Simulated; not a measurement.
Ti₆CO: single-point calculation (part 1 of 2)

- system: Ti₆CO (slab, 8 atoms in the cell)
- method: DFT PBE+D3(BJ), scalar-relativistic, plane waves, PAW, PAW set soft_1, no spin polarisation

The structure derives from an entry of the Crystallography Open Database. Figures and captions count atoms from 1; the log counts them from 0 in places.

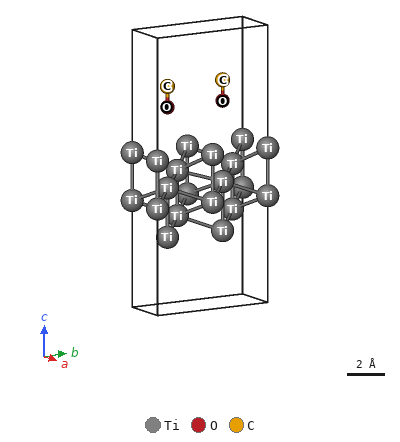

Fig. 1: The structure as given in the input (ball-and-stick view of the 1 × 2 repeat of the cell, with the vacuum cut short, seen slightly off an axis). An atom can appear more than once, as a periodic image.

Summary

```tsv
quantity	value
outcome	converged
electrons treated	82
free energy	−15811.7529 eV
work function, top face	3.65 eV
work function, bottom face	3.47 eV
Fermi energy	1.401 eV
gap on the k-point mesh	none (metallic)
work function (upper face)	3.65 eV
largest force (length of the vector)	1.354 eV/Å
hardware	1 thread of AMD EPYC (Zen 5), 32 GiB of memory available, shared host
wall time	10 s
peak memory	0.57 GiB
```

Remarks

Warnings of the run: the exchange-correlation potential is rough where the density is thin.

The input
```yaml
crystal:
  lattice:
    - [4.5189557244, 0.0, 0.0]
    - [-2.2594778622, 3.9135304559, 0.0]
    - [0.0, 0.0, 22.8376940545]
  atoms:
    - { symbol: Ti, position: [0.6666666667, 0.3333333333, 0.1751490317] }
    - { symbol: Ti, position: [0.3333333333, 0.6666666667, 0.2155396233] }
    - { symbol: Ti, position: [0.0, 0.0, 0.255930215] }
    - { symbol: Ti, position: [0.6666666667, 0.3333333333, 0.2940630342] }
    - { symbol: Ti, position: [0.3333333333, 0.6666666667, 0.3250246441] }
    - { symbol: Ti, position: [0.0, 0.0, 0.3716528488] }
    - { symbol: O, position: [0.6666666667, 0.3333333333, 0.4898784452] }
    - { symbol: C, position: [0.6666666667, 0.3333333333, 0.5402337918] }
basis:
  ecutwfc: 420
kpoints:
  mp_grid: { grid: [6, 6, 1] }
hamiltonian:
  xc: pbe
  pseudopotentials: { kind: paw, paw: { folder: soft_1 } }
  dispersion: d3bj
scf:
  occupations: { method: gaussian, width: 0.1 }
output:
  forces: true
  eigenvalues: true
  write_density: true
  write_potential: true
  elf: true
  volumetric_format: npy
efield:
  axis: 3
  dipole_correction: true
  ramp_width: 0.04
```

Launch command:
```bash
dft run input.yaml --threads 1 --pin off --max-ram 3072MiB --backend cpu --events-out ev --progress --plain --runs-dir out
```

The program's output
```
Engine: dft, x86_64-unknown-linux-gnu
Pseudopotentials: kind: paw
Pseudopotential: Ti, paw, valence charge 12, recommended cutoff 420 eV (normal), [file]
Pseudopotential: O, paw, valence charge 6, recommended cutoff 420 eV (normal), [file]
Pseudopotential: C, paw, valence charge 4, recommended cutoff 420 eV (normal), [file]
Functional definition: PBE
  parameter kappa = 0.804
  parameter beta = 0.06672455060314922
  exchange = pbe_x(kappa = kappa, mu = beta*pi^2/3)
  correlation = pbe_c(beta = beta)
Crystal: 8 atoms, lattice volume = 403.886 Å³
Basis set: ecut = 420 eV, 7907 PW (Γ), exchange–correlation on 64×64×320 points (8 copies of the dense FFT grid, shifted against one another)
Bands: 50, of which v1, the nominal top of the filled ones, is band 41 counted from 1 (40 counted from 0)
Symmetry: 6 space group operations
Space group: P3m1 (ITA 156), of the structure as read, at distance tolerance 7.4e-5 Å
k-points: 7 of 36 (time reversal used)
Non-local potential: Ti, projectors of the file, l = 0: 3, l = 1: 2, l = 2: 3, l = 3: 1
Non-local potential: O, projectors of the file, l = 0: 2, l = 1: 2, l = 2: 1
Non-local potential: C, projectors of the file, l = 0: 2, l = 1: 2, l = 2: 1
PAW form: soft (Blöchl's): semilocal exchange-correlation on the pseudo side does not see the compensation charge
PAW one-centre angular grid: Ti, 590 points (default); XC on 64 Gauss nodes
PAW one-centre angular grid: O, 110 points (default); XC on 64 Gauss nodes
PAW one-centre angular grid: C, 110 points (default); XC on 64 Gauss nodes
Initial wavefunctions: pseudopotential atomic-orbital guess
Functional: x = pbe(κ = 0.804, μ = 0.2195149727645171), c = pbe(β = 0.06672455060314922)
SCF iter   1: F=—  HF=-15822.839608 eV  |F-HF|=—  |Δ(HF+E_count)|=         —  Δρ=7.12e-2  dr2=1.07e2  ethr=3.10e-3  p=0.000 e·Å  D=5.47e-7 V/Å  ΔV_dip=-0.00 eV  dr2_dipole=3.04e-2  V_vac-E_F(+/−)=8.31/8.31 eV  ⟨swp⟩=8.4  Hψ=1714  notcnv=0
efield: sawtooth ramp at fractional position 0.8377 (placed from the atoms, in the widest stretch of the axis that holds none; the zero of the levels goes with the place), width 0.0400; the density the first Hamiltonian is built on has a dipole p = 0.000 e·Å; the dipole correction subtracts the counter field D = 5.47e-7 V/Å, which shifts the + side's vacuum level by -0.00 eV against the − side's; the planar-averaged density in the ramp window peaks in size at 1.9e-6 e/Å³
preconditioner: auto → LDOS  [metal: Δε(μ)=0.050 eV  Ē_g=3.927 eV  σ=0.100 eV  W_gap=0.27  n_scr=68 (ndim 8)  ℏωp=10.5 eV  f_vac=0.544  D(μ)=13.95/eV (n_scr^D=96)  β→1.0]
SCF iter   2: F=—  HF=-15821.202208 eV  |F-HF|=—  |Δ(HF+E_count)|=    1.64e0  Δρ=8.22e-2  dr2=4.03e2  ethr=3.10e-3  p=0.210 e·Å  D=9.39e-2 V/Å  ΔV_dip=-2.14 eV  dr2_dipole=1.48e2  V_vac-E_F(+/−)=0.23/2.37 eV  ⟨swp⟩=14.9  Hψ=3057  notcnv=0  defer=17  recentre
SCF iter   3: F=—  HF=-15814.341934 eV  |F-HF|=—  |Δ(HF+E_count)|=    6.86e0  Δρ=4.31e-2  dr2=3.57e1  ethr=3.10e-3  p=0.040 e·Å  D=1.78e-2 V/Å  ΔV_dip=-0.41 eV  dr2_dipole=5.44e-3  V_vac-E_F(+/−)=6.06/6.45 eV  ⟨swp⟩=8.6  Hψ=1799  notcnv=1  defer=6
SCF iter   4: F=—  HF=-15817.369328 eV  |F-HF|=—  |Δ(HF+E_count)|=    3.03e0  Δρ=7.40e-2  dr2=1.28e2  ethr=3.10e-3  p=-0.835 e·Å  D=-3.74e-1 V/Å  ΔV_dip=8.54 eV  dr2_dipole=6.71e1  V_vac-E_F(+/−)=11.46/2.92 eV  ⟨swp⟩=7.4  Hψ=971  notcnv=0  defer=12  recentre
SCF iter   5: F=—  HF=-15812.454748 eV  |F-HF|=—  |Δ(HF+E_count)|=    4.91e0  Δρ=2.18e-2  dr2=5.02e0  ethr=3.10e-3  p=-0.334 e·Å  D=-1.50e-1 V/Å  ΔV_dip=3.42 eV  dr2_dipole=2.79e-1  V_vac-E_F(+/−)=7.64/4.23 eV  ⟨swp⟩=4.1  Hψ=776  notcnv=0  defer=9
SCF iter   6: F=—  HF=-15812.157580 eV  |F-HF|=—  |Δ(HF+E_count)|=   2.97e-1  Δρ=1.21e-2  dr2=2.86e0  ethr=3.10e-3  p=-0.397 e·Å  D=-1.78e-1 V/Å  ΔV_dip=4.06 eV  dr2_dipole=4.29e-1  V_vac-E_F(+/−)=7.94/3.88 eV  ⟨swp⟩=2.0  Hψ=464  notcnv=0  defer=9
SCF iter   7: F=—  HF=-15812.025125 eV  |F-HF|=—  |Δ(HF+E_count)|=   1.32e-1  Δρ=5.76e-3  dr2=8.37e-1  ethr=3.10e-3  p=-0.396 e·Å  D=-1.77e-1 V/Å  ΔV_dip=4.05 eV  dr2_dipole=4.87e-1  V_vac-E_F(+/−)=7.41/3.37 eV  ⟨swp⟩=2.0  Hψ=381  notcnv=0  defer=9
SCF iter   8: F=—  HF=-15811.967343 eV  |F-HF|=—  |Δ(HF+E_count)|=   5.78e-2  Δρ=3.89e-3  dr2=5.58e-1  ethr=1.02e-3  p=-0.297 e·Å  D=-1.33e-1 V/Å  ΔV_dip=3.04 eV  dr2_dipole=1.82e-1  V_vac-E_F(+/−)=6.47/3.43 eV  ⟨swp⟩=2.7  Hψ=479  notcnv=0  defer=10
SCF iter   9: F=—  HF=-15811.905380 eV  |F-HF|=—  |Δ(HF+E_count)|=   6.20e-2  Δρ=2.88e-3  dr2=3.52e-1  ethr=6.80e-4  p=-0.257 e·Å  D=-1.15e-1 V/Å  ΔV_dip=2.63 eV  dr2_dipole=1.50e-1  V_vac-E_F(+/−)=6.05/3.42 eV  ⟨swp⟩=2.0  Hψ=396  notcnv=0  defer=9
SCF iter  10: F=—  HF=-15811.793502 eV  |F-HF|=—  |Δ(HF+E_count)|=   1.12e-1  Δρ=2.13e-3  dr2=9.58e-2  ethr=4.29e-4  p=-0.145 e·Å  D=-6.49e-2 V/Å  ΔV_dip=1.48 eV  dr2_dipole=3.00e-2  V_vac-E_F(+/−)=4.85/3.37 eV  ⟨swp⟩=3.7  Hψ=558  notcnv=0  defer=9
SCF iter  11: F=—  HF=-15811.773938 eV  |F-HF|=—  |Δ(HF+E_count)|=   1.96e-2  Δρ=2.66e-3  dr2=3.15e-1  ethr=1.17e-4  p=0.021 e·Å  D=9.40e-3 V/Å  ΔV_dip=-0.21 eV  dr2_dipole=1.60e-1  V_vac-E_F(+/−)=3.22/3.43 eV  ⟨swp⟩=4.7  Hψ=819  notcnv=0  defer=6  recentre
SCF iter  12: F=—  HF=-15811.760537 eV  |F-HF|=—  |Δ(HF+E_count)|=   1.34e-2  Δρ=8.93e-4  dr2=2.26e-2  ethr=1.17e-4  p=-0.078 e·Å  D=-3.48e-2 V/Å  ΔV_dip=0.79 eV  dr2_dipole=7.61e-3  V_vac-E_F(+/−)=4.22/3.42 eV  ⟨swp⟩=4.0  Hψ=592  notcnv=0  defer=8
SCF iter  13: F=—  HF=-15811.762439 eV  |F-HF|=—  |Δ(HF+E_count)|=   1.90e-3  Δρ=1.29e-3  dr2=8.09e-2  ethr=2.76e-5  p=0.022 e·Å  D=9.89e-3 V/Å  ΔV_dip=-0.23 eV  dr2_dipole=4.12e-2  V_vac-E_F(+/−)=3.24/3.46 eV  ⟨swp⟩=3.1  Hψ=649  notcnv=0  defer=1  recentre
SCF iter  14: F=—  HF=-15811.752597 eV  |F-HF|=—  |Δ(HF+E_count)|=   9.84e-3  Δρ=1.98e-4  dr2=3.88e-4  ethr=2.76e-5  p=-0.023 e·Å  D=-1.01e-2 V/Å  ΔV_dip=0.23 eV  dr2_dipole=1.81e-6  V_vac-E_F(+/−)=3.69/3.46 eV  ⟨swp⟩=2.0  Hψ=555  notcnv=0  defer=2
SCF iter  15: F=—  HF=-15811.752652 eV  |F-HF|=—  |Δ(HF+E_count)|=   5.49e-5  Δρ=9.85e-5  dr2=1.63e-4  ethr=4.73e-7  p=-0.016 e·Å  D=-7.26e-3 V/Å  ΔV_dip=0.17 eV  dr2_dipole=5.64e-5  V_vac-E_F(+/−)=3.63/3.47 eV  ⟨swp⟩=2.7  Hψ=474  notcnv=0  defer=2
SCF iter  16: F=—  HF=-15811.752629 eV  |F-HF|=—  |Δ(HF+E_count)|=   2.30e-5  Δρ=2.92e-5  dr2=7.90e-6  ethr=1.99e-7  p=-0.018 e·Å  D=-8.22e-3 V/Å  ΔV_dip=0.19 eV  dr2_dipole=9.30e-7  V_vac-E_F(+/−)=3.65/3.47 eV  ⟨swp⟩=2.0  Hψ=455  notcnv=0  defer=2
SCF iter  17: F=—  HF=-15811.752853 eV  |F-HF|=—  |Δ(HF+E_count)|=   2.24e-4  Δρ=1.19e-5  dr2=4.90e-6  ethr=9.63e-9  p=-0.019 e·Å  D=-8.41e-3 V/Å  ΔV_dip=0.19 eV  dr2_dipole=2.42e-6  V_vac-E_F(+/−)=3.66/3.47 eV  ⟨swp⟩=2.9  Hψ=513  notcnv=0  defer=2
SCF iter  18: F=—  HF=-15811.752852 eV  |F-HF|=—  |Δ(HF+E_count)|=   7.82e-7  Δρ=5.35e-6  dr2=9.50e-7  ethr=5.98e-9  p=-0.018 e·Å  D=-8.27e-3 V/Å  ΔV_dip=0.19 eV  dr2_dipole=4.42e-7  V_vac-E_F(+/−)=3.66/3.47 eV  ⟨swp⟩=2.0  Hψ=422  notcnv=0  defer=2
SCF iter  19: F=-15811.752852 eV  HF=-15811.752852 eV  |F-HF|=1.69e-8  |Δ(HF+E_count)|=   1.41e-7  Δρ=1.90e-6  dr2=3.74e-8  ethr=1.22e-10  p=-0.018 e·Å  D=-8.16e-3 V/Å  ΔV_dip=0.19 eV  dr2_dipole=7.85e-9  V_vac-E_F(+/−)=3.65/3.47 eV  ⟨swp⟩=22.6  Hψ=3357  notcnv=0
SCF 1 converged in 19 iterations: F = -15811.752852 eV  dr2 = 3.74e-8
  greatest PAW one-centre occupation: 0.999 electrons in one spin orbital (limit 2), on the Ti atom at site 3 (counted from 0), in its partial waves of l = 0
```

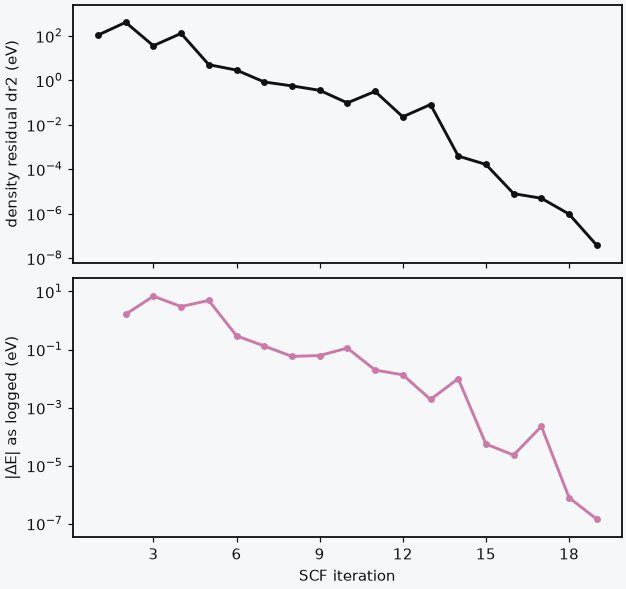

Fig. 2: Convergence of the self-consistent field: density residual dr2 and size of the energy change against the SCF iteration. The residual falls unevenly and jumps up by a factor of two or more 4 times on the way down.
